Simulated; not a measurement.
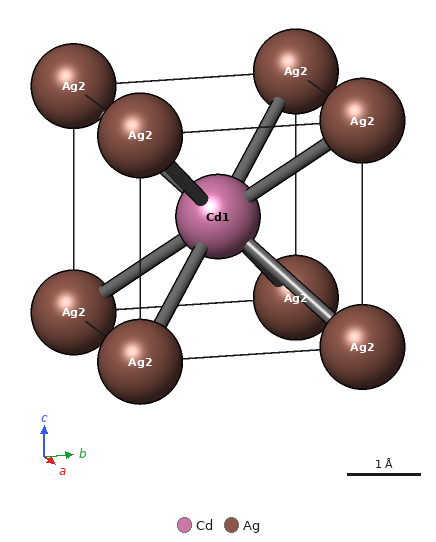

Figure 1. The structure (ball-and-stick view of the cell of the calculation, seen slightly off an axis; atoms are numbered from 1 in the order of the input). Near neighbours in the crystal (not all of them lie inside the picture): Cd has 8 Ag at 2.79 Å; Ag has 8 Cd at 2.79 Å.

Elastic-constant calculation, with input and output: CdAg

CdAg (2 atoms in the cell), computed with DFT, PBEsol, PAW with the program's default frozen-core files, scalar-relativistic; elastic constants from stresses of strained cells, no spin polarisation.

The structure derives from an entry of the Crystallography Open Database. It belongs to a series of runs on one base structure; here: under 10 GPa. Figures and captions count atoms from 1; the log counts them from 0 in places.

What the program printed:
```
Engine: dft, aarch64-unknown-linux-gnu
Pseudopotentials: kind: paw
Pseudopotential: Cd, paw, valence charge 20, recommended cutoff 420 eV (normal), Cd.paw
Pseudopotential: Ag, paw, valence charge 19, recommended cutoff 420 eV (normal), Ag.paw
Functional definition: PBEsol
  exchange = pbesol_x
  correlation = pbesol_c
Crystal: 2 atoms, lattice volume = 33.362 Å³
Basis set: ecut = 420 eV, 619 PW (Γ), exchange–correlation on 48×48×48 points (8 copies of the dense FFT grid, shifted against one another)
Bands: 24, of which v1, the nominal top of the filled ones, is band 20 counted from 1 (19 counted from 0)
Symmetry: 48 space group operations
Space group: Pm-3m (ITA 221), of the structure as read, at distance tolerance 3.2e-5 Å
k-points: 120 of 2744
Non-local potential: Cd, projectors of the file, l = 0: 3, l = 1: 2, l = 2: 2, l = 3: 1
Non-local potential: Ag, projectors of the file, l = 0: 3, l = 1: 2, l = 2: 2, l = 3: 1
PAW form: soft (Blöchl's): semilocal exchange-correlation on the pseudo side does not see the compensation charge
PAW frozen core: Cd, regenerated for the run's functional, and the local potential with it (the file was generated under x = pbe(κ = 0.804, μ = 0.2195149727645171), c = pbe(β = 0.06672455060314922))
PAW frozen core: Ag, regenerated for the run's functional, and the local potential with it (the file was generated under x = pbe(κ = 0.804, μ = 0.2195149727645171), c = pbe(β = 0.06672455060314922))
PAW one-centre angular grid: Cd, 590 points (default); XC on 64 Gauss nodes
PAW one-centre angular grid: Ag, 590 points (default); XC on 64 Gauss nodes
Initial density: superposition of atomic densities (neutral atoms: chi_scale 0, normalization atom), corrected by the library's trained network
Initial wavefunctions: pseudopotential atomic-orbital guess
Functional: x = pbesol(κ = 0.804, μ = 0.12345679012345678), c = pbesol(β = 0.046)
SCF iter   1: F=—  HF=-15706.398730 eV  |F-HF|=—  |Δ(HF+E_count)|=         —  Δρ=7.39e-3  dr2=1.40e-2  ethr=1.77e-3  ⟨swp⟩=5.1  Hψ=10886  notcnv=0
preconditioner: auto → Kerker (q_TF=auto, 2.800 Å⁻¹)  [metal: Δε(μ)=0.059 eV  Ē_g=13.658 eV  σ=0.100 eV  W_gap=0.15  n_scr=18 (ndim 8)  ℏωp=30.8 eV  f_vac=0.000  D(μ)=0.40/eV (n_scr^D=0)]
SCF iter   2: F=—  HF=-15706.394930 eV  |F-HF|=—  |Δ(HF+E_count)|=   3.80e-3  Δρ=2.18e-3  dr2=1.08e-3  ethr=3.60e-5  ⟨swp⟩=2.7  Hψ=5577  notcnv=0
SCF iter   3: F=—  HF=-15706.394660 eV  |F-HF|=—  |Δ(HF+E_count)|=   2.71e-4  Δρ=7.35e-4  dr2=6.59e-5  ethr=2.78e-6  ⟨swp⟩=2.5  Hψ=4696  notcnv=0  defer=2
SCF iter   4: F=—  HF=-15706.394660 eV  |F-HF|=—  |Δ(HF+E_count)|=   3.14e-8  Δρ=1.06e-4  dr2=2.46e-6  ethr=1.69e-7  ⟨swp⟩=2.9  Hψ=5520  notcnv=0  defer=2
SCF iter   5: F=—  HF=-15706.394649 eV  |F-HF|=—  |Δ(HF+E_count)|=   1.08e-5  Δρ=3.04e-5  dr2=1.41e-7  ethr=6.31e-9  ⟨swp⟩=2.5  Hψ=4612  notcnv=0  defer=2
SCF iter   6: F=—  HF=-15706.394649 eV  |F-HF|=—  |Δ(HF+E_count)|=  4.89e-10  Δρ=6.54e-6  dr2=1.17e-8  ethr=3.61e-10  ⟨swp⟩=2.9  Hψ=5548  notcnv=0  defer=2
SCF iter   7: F=—  HF=-15706.394649 eV  |F-HF|=—  |Δ(HF+E_count)|=   1.94e-9  Δρ=1.06e-6  dr2=5.03e-10  ethr=2.99e-11  ⟨swp⟩=2.1  Hψ=4158  notcnv=0  defer=2
SCF iter   8: F=—  HF=-15706.394649 eV  |F-HF|=—  |Δ(HF+E_count)|=  1.09e-10  Δρ=2.01e-7  dr2=1.25e-11  ethr=1.29e-12  ⟨swp⟩=2.0  Hψ=3415  notcnv=0  defer=2
SCF iter   9: F=—  HF=-15706.394649 eV  |F-HF|=—  |Δ(HF+E_count)|=  3.64e-12  Δρ=4.68e-8  dr2=5.23e-13  ethr=3.20e-14 (applied; sched 1.00e-12)  ⟨swp⟩=2.0  Hψ=3611  notcnv=0  defer=17
SCF iter  10: F=-15706.394649 eV  HF=-15706.394649 eV  |F-HF|=1.82e-12  |Δ(HF+E_count)|=  1.82e-12  Δρ=8.79e-9  dr2=2.03e-14  ethr=1.00e-12  ⟨swp⟩=4.4  Hψ=9141  notcnv=0
SCF 1 converged in 10 iterations: F = -15706.394649 eV  dr2 = 2.03e-14
  greatest PAW one-centre occupation: 1.001 electrons in one spin orbital (limit 2), on the Ag atom at site 1 (counted from 0), in its partial waves of l = 0
Crystal: 2 atoms, lattice volume = 33.195 Å³
Symmetry: 16 space group operations
k-points: 288 of 2744
Initial density: handed on by an earlier stage of this run
Initial wavefunctions: those handed on with the density
iter 1 solved again at ethr=3.68e-7 eV; its pass at ethr=3.10e-3 eV (dr2=1.43e-4 eV) is discarded
SCF iter   1: F=—  HF=-15706.383845 eV  |F-HF|=—  |Δ(HF+E_count)|=         —  Δρ=5.48e-4  dr2=1.18e-4  ethr=3.68e-7  ⟨swp⟩=2.0  Hψ=33104  notcnv=0  defer=10
preconditioner: auto → Kerker (q_TF=auto, 2.803 Å⁻¹)  [metal: Δε(μ)=0.073 eV  Ē_g=13.752 eV  σ=0.100 eV  W_gap=0.18  n_scr=18 (ndim 8)  ℏωp=30.9 eV  f_vac=0.000  D(μ)=0.40/eV (n_scr^D=0)]
SCF iter   2: F=—  HF=-15706.383828 eV  |F-HF|=—  |Δ(HF+E_count)|=   1.75e-5  Δρ=2.42e-4  dr2=1.84e-5  ethr=3.04e-7  ⟨swp⟩=2.0  Hψ=8167  notcnv=0  defer=10
SCF iter   3: F=—  HF=-15706.383821 eV  |F-HF|=—  |Δ(HF+E_count)|=   6.82e-6  Δρ=9.90e-5  dr2=2.78e-6  ethr=4.71e-8  ⟨swp⟩=1.3  Hψ=7022  notcnv=0  defer=10
SCF iter   4: F=—  HF=-15706.383809 eV  |F-HF|=—  |Δ(HF+E_count)|=   1.16e-5  Δρ=2.13e-5  dr2=9.99e-8  ethr=7.12e-9  ⟨swp⟩=2.4  Hψ=11140  notcnv=0  defer=10
SCF iter   5: F=—  HF=-15706.383809 eV  |F-HF|=—  |Δ(HF+E_count)|=   1.53e-8  Δρ=5.17e-6  dr2=9.11e-9  ethr=2.56e-10  ⟨swp⟩=2.0  Hψ=12128  notcnv=0  defer=10
SCF iter   6: F=—  HF=-15706.383809 eV  |F-HF|=—  |Δ(HF+E_count)|=   2.10e-9  Δρ=8.95e-7  dr2=4.08e-10  ethr=2.34e-11  ⟨swp⟩=2.1  Hψ=8786  notcnv=0  defer=10
SCF iter   7: F=—  HF=-15706.383809 eV  |F-HF|=—  |Δ(HF+E_count)|=  1.15e-10  Δρ=3.16e-7  dr2=3.09e-11  ethr=1.05e-12  ⟨swp⟩=2.2  Hψ=9952  notcnv=0  defer=10
SCF iter   8: F=—  HF=-15706.383809 eV  |F-HF|=—  |Δ(HF+E_count)|=  9.09e-12  Δρ=1.17e-7  dr2=3.41e-12  ethr=7.92e-14 (applied; sched 1.00e-12)  ⟨swp⟩=2.0  Hψ=11916  notcnv=0  defer=26
SCF iter   9: F=—  HF=-15706.383809 eV  |F-HF|=—  |Δ(HF+E_count)|=  5.46e-12  Δρ=2.33e-8  dr2=1.79e-13  ethr=8.74e-15 (applied; sched 1.00e-12)  ⟨swp⟩=2.0  Hψ=11252  notcnv=0  defer=26
SCF iter  10: F=-15706.383809 eV  HF=-15706.383809 eV  |F-HF|=0.00e0  |Δ(HF+E_count)|=  5.46e-12  Δρ=4.91e-9  dr2=1.14e-14  ethr=1.00e-12  ⟨swp⟩=3.6  Hψ=19391  notcnv=0
SCF 2 converged in 10 iterations: F = -15706.383809 eV  dr2 = 1.14e-14
Crystal: 2 atoms, lattice volume = 33.529 Å³
Basis set: ecut = 420 eV, 659 PW (Γ), exchange–correlation on 48×48×48 points (8 copies of the dense FFT grid, shifted against one another)
iter 1 solved again at ethr=1.55e-11 eV; its pass at ethr=3.10e-3 eV (dr2=6.03e-9 eV) is discarded
SCF iter   1: F=—  HF=-15706.404663 eV  |F-HF|=—  |Δ(HF+E_count)|=         —  Δρ=9.20e-6  dr2=6.00e-9  ethr=1.55e-11  ⟨swp⟩=3.0  Hψ=36016  notcnv=0  defer=5
preconditioner: auto → Kerker (q_TF=auto, 2.798 Å⁻¹)  [metal: Δε(μ)=0.074 eV  Ē_g=13.670 eV  σ=0.100 eV  W_gap=0.18  n_scr=18 (ndim 8)  ℏωp=30.8 eV  f_vac=0.000  D(μ)=0.40/eV (n_scr^D=0)]
SCF iter   2: F=—  HF=-15706.404668 eV  |F-HF|=—  |Δ(HF+E_count)|=   4.91e-6  Δρ=4.82e-6  dr2=1.67e-9  ethr=1.54e-11  ⟨swp⟩=2.0  Hψ=9668  notcnv=0  defer=5
SCF iter   3: F=—  HF=-15706.404668 eV  |F-HF|=—  |Δ(HF+E_count)|=   1.98e-9  Δρ=6.38e-7  dr2=1.44e-10  ethr=4.28e-12  ⟨swp⟩=1.9  Hψ=11289  notcnv=0  defer=5
SCF iter   4: F=—  HF=-15706.404668 eV  |F-HF|=—  |Δ(HF+E_count)|=  3.27e-11  Δρ=2.81e-7  dr2=1.49e-11  ethr=3.68e-13 (applied; sched 1.00e-12)  ⟨swp⟩=2.0  Hψ=8296  notcnv=0  defer=22
SCF iter   5: F=—  HF=-15706.404668 eV  |F-HF|=—  |Δ(HF+E_count)|=  3.64e-12  Δρ=6.09e-8  dr2=1.29e-12  ethr=3.82e-14 (applied; sched 1.00e-12)  ⟨swp⟩=2.9  Hψ=12385  notcnv=0  defer=24
SCF iter   6: F=-15706.404668 eV  HF=-15706.404668 eV  |F-HF|=1.82e-12  |Δ(HF+E_count)|=    0.00e0  Δρ=2.18e-8  dr2=6.64e-14  ethr=1.00e-12  ⟨swp⟩=2.3  Hψ=23956  notcnv=0
SCF 3 converged in 6 iterations: F = -15706.404668 eV  dr2 = 6.64e-14
Basis set: ecut = 420 eV, 639 PW (Γ), exchange–correlation on 48×48×48 points (8 copies of the dense FFT grid, shifted against one another)
Symmetry: 8 space group operations
k-points: 456 of 2744
iter 1 solved again at ethr=6.35e-8 eV; its pass at ethr=3.10e-3 eV (dr2=2.48e-5 eV) is discarded
SCF iter   1: F=—  HF=-15706.394400 eV  |F-HF|=—  |Δ(HF+E_count)|=         —  Δρ=1.40e-4  dr2=1.97e-6  ethr=6.35e-8  ⟨swp⟩=2.0  Hψ=51627  notcnv=0  defer=11
preconditioner: auto → Kerker (q_TF=auto, 2.800 Å⁻¹)  [metal: Δε(μ)=0.028 eV  Ē_g=13.714 eV  σ=0.100 eV  W_gap=0.07  n_scr=18 (ndim 8)  ℏωp=30.8 eV  f_vac=0.000  D(μ)=0.40/eV (n_scr^D=0)]
SCF iter   2: F=—  HF=-15706.394403 eV  |F-HF|=—  |Δ(HF+E_count)|=   3.00e-6  Δρ=7.94e-5  dr2=6.82e-7  ethr=5.06e-9  ⟨swp⟩=1.1  Hψ=11021  notcnv=0  defer=11
SCF iter   3: F=—  HF=-15706.394403 eV  |F-HF|=—  |Δ(HF+E_count)|=   1.73e-8  Δρ=7.92e-6  dr2=1.37e-8  ethr=1.75e-9  ⟨swp⟩=2.5  Hψ=18073  notcnv=0  defer=11
SCF iter   4: F=—  HF=-15706.394403 eV  |F-HF|=—  |Δ(HF+E_count)|=  6.89e-10  Δρ=1.91e-6  dr2=9.57e-10  ethr=3.52e-11  ⟨swp⟩=2.7  Hψ=18240  notcnv=0  defer=11
SCF iter   5: F=—  HF=-15706.394403 eV  |F-HF|=—  |Δ(HF+E_count)|=  2.82e-10  Δρ=7.25e-7  dr2=1.29e-10  ethr=2.45e-12  ⟨swp⟩=2.0  Hψ=18696  notcnv=0  defer=11
SCF iter   6: F=—  HF=-15706.394403 eV  |F-HF|=—  |Δ(HF+E_count)|=  3.82e-11  Δρ=1.49e-7  dr2=4.93e-12  ethr=3.30e-13 (applied; sched 1.00e-12)  ⟨swp⟩=2.0  Hψ=18504  notcnv=0  defer=37
SCF iter   7: F=—  HF=-15706.394403 eV  |F-HF|=—  |Δ(HF+E_count)|=    0.00e0  Δρ=5.37e-8  dr2=6.26e-13  ethr=1.26e-14 (applied; sched 1.00e-12)  ⟨swp⟩=2.0  Hψ=16750  notcnv=0  defer=39
SCF iter   8: F=-15706.394403 eV  HF=-15706.394403 eV  |F-HF|=1.82e-12  |Δ(HF+E_count)|=    0.00e0  Δρ=1.13e-8  dr2=1.30e-14  ethr=1.00e-12  ⟨swp⟩=4.0  Hψ=35269  notcnv=0
SCF 4 converged in 8 iterations: F = -15706.394403 eV  dr2 = 1.30e-14
iter 1 solved again at ethr=4.52e-12 eV; its pass at ethr=3.10e-3 eV (dr2=1.76e-9 eV) is discarded
SCF iter   1: F=—  HF=-15706.394400 eV  |F-HF|=—  |Δ(HF+E_count)|=         —  Δρ=6.63e-6  dr2=1.72e-9  ethr=4.52e-12  ⟨swp⟩=2.8  Hψ=56025  notcnv=0  defer=11
SCF iter   2: F=—  HF=-15706.394403 eV  |F-HF|=—  |Δ(HF+E_count)|=   3.77e-6  Δρ=3.51e-6  dr2=7.44e-10  ethr=4.41e-12  ⟨swp⟩=2.0  Hψ=19555  notcnv=0  defer=11
SCF iter   3: F=—  HF=-15706.394403 eV  |F-HF|=—  |Δ(HF+E_count)|=   1.20e-9  Δρ=5.49e-7  dr2=3.70e-11  ethr=1.91e-12  ⟨swp⟩=1.5  Hψ=12957  notcnv=0  defer=11
SCF iter   4: F=—  HF=-15706.394403 eV  |F-HF|=—  |Δ(HF+E_count)|=  1.09e-11  Δρ=2.49e-7  dr2=5.09e-12  ethr=9.49e-14 (applied; sched 1.00e-12)  ⟨swp⟩=2.1  Hψ=13571  notcnv=0  defer=38
SCF iter   5: F=—  HF=-15706.394403 eV  |F-HF|=—  |Δ(HF+E_count)|=  7.28e-12  Δρ=3.63e-8  dr2=2.01e-13  ethr=1.31e-14 (applied; sched 1.00e-12)  ⟨swp⟩=2.2  Hψ=14822  notcnv=0  defer=39
SCF iter   6: F=-15706.394403 eV  HF=-15706.394403 eV  |F-HF|=1.82e-12  |Δ(HF+E_count)|=  3.64e-12  Δρ=1.17e-8  dr2=1.85e-14  ethr=1.00e-12  ⟨swp⟩=3.4  Hψ=30546  notcnv=0
SCF 5 converged in 6 iterations: F = -15706.394403 eV  dr2 = 1.85e-14
SCF converged after 10 iterations
Free energy (F): -15706.394649 eV
Harris-Foulkes:  -15706.394649 eV  (|F-HF|=1.82e-12)
Internal energy: -15706.380880 eV  (E = F + TS)
E sigma→0 (E₀):  -15706.387764 eV
Entropy (-TS):   -0.013769 eV (-6.885 meV/atom)
Fermi energy:    18.979475 eV
--- Per-component energies (eV) ---
  E_band       = -528.591030
  E_kinetic    = 1034.896120
  E_local      = -4643.347883  (includes V_loc(G=0)·N_el)
  E_nonlocal   = 117.029864
  E_hartree    = 2184.409451
  E_xc         = -361.680735
  E_vxc        = -458.833018  (∫ρ·V_xc dr)
  E_paw        = -7846.236124  (= ΣΔE_a)
  E_vpaw       = -947.155313  (= ΣTr[D̂ρ^β])
  E_aug_tail   = 0.000298  (compensation charges beyond the density's cutoff)
  E_ewald      = -6192.116570
  E_core_change = 0.664699  (= ΣΔE_core)
  E_smearing   = -0.013769  (= −TS)
  E_closure    = 0.000000  (closes the sum)
  Σ components = -15706.394649   (vs F -15706.394649, Δ=0.00e0)
--- Forces (eV/Å), atoms counted from 1 ---
  atom   1  Cd     0.00000000    -0.00000000     0.00000000
  atom   2  Ag    -0.00000000     0.00000000     0.00000000
  max |Σ_I F_I| component: 8.20e-29 eV/Å
--- Stress (GPa, compression-positive) ---
       10.009176       0.000000       0.000000
        0.000000      10.009176       0.000000
        0.000000       0.000000      10.009176
  P = ⅓ Tr σ = 10.0092 GPa (100.092 kbar)
--- Band table (eV; the first three rows and the last of 120) ---
  k-point 0: bands = ["-83.9942", "-73.7286", "-45.0723", "-45.0723", "-45.0723", "-37.2203", "-37.2203", "-37.2203", "9.1170", "9.1170", "9.3006", "10.0483", "10.0483", "10.0483", "13.4413", "13.4413", "14.4848", "14.4848", "14.4848", "24.1246", "24.1246", "24.1246", "29.8892", "30.5148"]
  k-point 1: bands = ["-83.9942", "-73.7286", "-45.0729", "-45.0722", "-45.0722", "-37.2215", "-37.2202", "-37.2202", "9.1325", "9.1503", "9.3877", "10.0411", "10.0411", "10.0571", "13.4233", "13.4607", "14.4352", "14.4352", "14.4724", "23.4859", "24.2861", "24.2861", "30.0817", "30.5229"]
  k-point 2: bands = ["-83.9941", "-73.7284", "-45.0747", "-45.0721", "-45.0721", "-37.2249", "-37.2201", "-37.2201", "9.1768", "9.2372", "9.6536", "10.0212", "10.0212", "10.0819", "13.3722", "13.5163", "14.3010", "14.3010", "14.4375", "22.0987", "24.7555", "24.7555", "30.1245", "30.5485"]
  k-point 119: bands = ["-83.9925", "-73.7254", "-45.0832", "-45.0832", "-45.0832", "-37.2406", "-37.2406", "-37.2406", "9.4497", "9.4497", "9.4497", "10.5882", "10.5882", "12.6498", "12.6498", "12.6498", "14.7705", "14.7705", "21.8196", "23.3435", "23.3435", "23.3435", "23.5912", "23.5912"]
--- Elastic constants: 2 strain directions × 2 members + reference (group order 48) ---
  dense FFT box of the reference and of every strained cell: 24×24×24
  strains applied: 11, 23; error gains: componentwise 1.00 (the most a stress slope's error grows in a printed constant), spectral 1.73 (1 for all six strains in a standard setting)
  C = ∂σ_k/∂η_j (tension-positive GPa; Voigt order 11 22 33 23 13 12):
       157.217    146.389    146.389     -0.000     -0.000     -0.000
       146.389    157.217    146.389     -0.000     -0.000     -0.000
       146.389    146.389    157.217     -0.000     -0.000     -0.000
        -0.000      0.000     -0.000     89.070      0.000     -0.000
         0.000      0.000     -0.000     -0.000     89.070     -0.000
        -0.000     -0.000      0.000      0.000      0.000     89.070
  reference stress σ⁰ (GPa):    -10.009    -10.009    -10.009     -0.000     -0.000     -0.000
  C* (energy form; C + prestress term) asymmetry max|C*_kj − C*_jk| = 8.527e-14 GPa — a small one proves nothing (zero by symmetry where the batch's group is 432, −43m or m−3m); a large one is finite-difference/SCF noise where every solve meets its electron count
  moduli (Voigt/Reuss/Hill, GPa): K = 150.00/150.00/150.00   G = 55.61/12.40/34.01   E = 94.85   ν = 0.395
  mechanically stable: yes (min eigenvalue of sym C = 10.83 GPa)
  strain η (Voigt 11):  stress-route row diagonal C_11 = 157.22 GPa, energy-path curvature d²(F+E_count+ΔE)/dδ²/Ω₀ = 157.21 GPa
         δ    σ_11 (GPa)             F (eV)   n_scf  n_hpsi   n_pw
    -5.000e-3     -10.8163      -15706.3838092      10  136846    663   relax 0 steps, max|allowed force component| 1.50e-28 eV/Å
     5.000e-3      -9.2441      -15706.4046684       6  105604    672   relax 0 steps, max|allowed force component| 6.31e-30 eV/Å
  strain η (Voigt 23):  stress-route row diagonal C_44 = 89.07 GPa, energy-path curvature d²(F+E_count+ΔE)/dδ²/Ω₀ = 94.10 GPa
         δ    σ_23 (GPa)             F (eV)   n_scf  n_hpsi   n_pw
    -5.000e-3      -0.4454      -15706.3944034       8  194482    672   relax 0 steps, max|allowed force component| 2.52e-29 eV/Å
     5.000e-3       0.4454      -15706.3944034       6  153786    672   relax 0 steps, max|allowed force component| 1.42e-29 eV/Å
```

File elastic.tsv:
```
# convention: tension-positive GPa; Voigt order 11 22 33 23 13 12; engineering shear strains; stresses and constants hold the Pulay correction, whose part of sigma0, of c and of each member's stress the lines and columns named pulay_correction_..._gpa give (of
# sigma0_gpa = -1.0009176251e1 -1.0009176251e1 -1.0009176251e1 -0.0000000000e0 -0.0000000000e0 -0.0000000000e0
# pulay_correction_sigma0_gpa = -5.3715118704e-2 -5.3715118704e-2 -5.3715118704e-2 -0.0000000000e0 -5.6545683180e-21 -0.0000000000e0
# c_energy_asymmetry_gpa = 8.5265128291e-14
# group_order = 48
# error_gain_componentwise = 1.0000000000e0	error_gain_spectral = 1.7320508076e0
# k_voigt_gpa = 1.4999785134e2	k_reuss_gpa = 1.4999785134e2	k_hill_gpa = 1.4999785134e2
# g_voigt_gpa = 5.5607668711e1	g_reuss_gpa = 1.2404106050e1	g_hill_gpa = 3.4005887380e1
# youngs_gpa = 9.4849882939e1	poisson = 3.9460973152e-1
# min_eigenvalue_gpa = 1.0828048118e1	stable = true
# k	c_k1_gpa	c_k2_gpa	c_k3_gpa	c_k4_gpa	c_k5_gpa	c_k6_gpa	c_energy_k1_gpa	c_energy_k2_gpa	c_energy_k3_gpa	c_energy_k4_gpa	c_energy_k5_gpa	c_energy_k6_gpa	pulay_correction_c_k1_gpa	pulay_correction_c_k2_gpa	pulay_correction_c_k3_gpa	pulay_correction_c_k4_gpa	pu
```

This output came from the following input.

Input file:
```yaml
crystal:
  lattice:
    - [3.21922608843, 0.0, 0.0]
    - [0.0, 3.21922608843, 0.0]
    - [0.0, 0.0, 3.21922608843]
  atoms:
    - { symbol: Cd, position: [0.5, 0.5, 0.5] }
    - { symbol: Ag, position: [0.0, 0.0, 0.0] }
kpoints:
  mp_grid: { grid: [14, 14, 14] }
scf:
  occupations: { method: fermi_dirac, width: 0.1 }
hamiltonian:
  xc: pbesol
  pseudopotentials: { kind: paw }
elastic:
  mode: relaxed_ion
  stencil: two_point
  amplitude: 0.005
```

Command:
```bash
dft run input.yaml --threads 1 --pin off --max-ram 3072MiB --backend cpu --events-out ev --progress --plain --runs-dir out
```

Results in brief:

| quantity | value |
| --- | --- |
| outcome | converged |
| space group (tolerance 0.01 Å) | Pm-3m (221) |
| electrons treated | 39 |
| free energy | −15706.3946 eV |
| Fermi energy | 18.979 eV |
| pressure | 10.01 GPa |
| largest force (length of the vector) | under 0.001 eV/Å |
| hardware | 1 thread of Arm Neoverse V1, 24 GiB of memory available, shared host |
| wall time | 64 s |
| peak memory | 0.56 GiB |

Notes:

The cell is under a pressure of 10.0 GPa at this level, so it is not at its equilibrium volume.
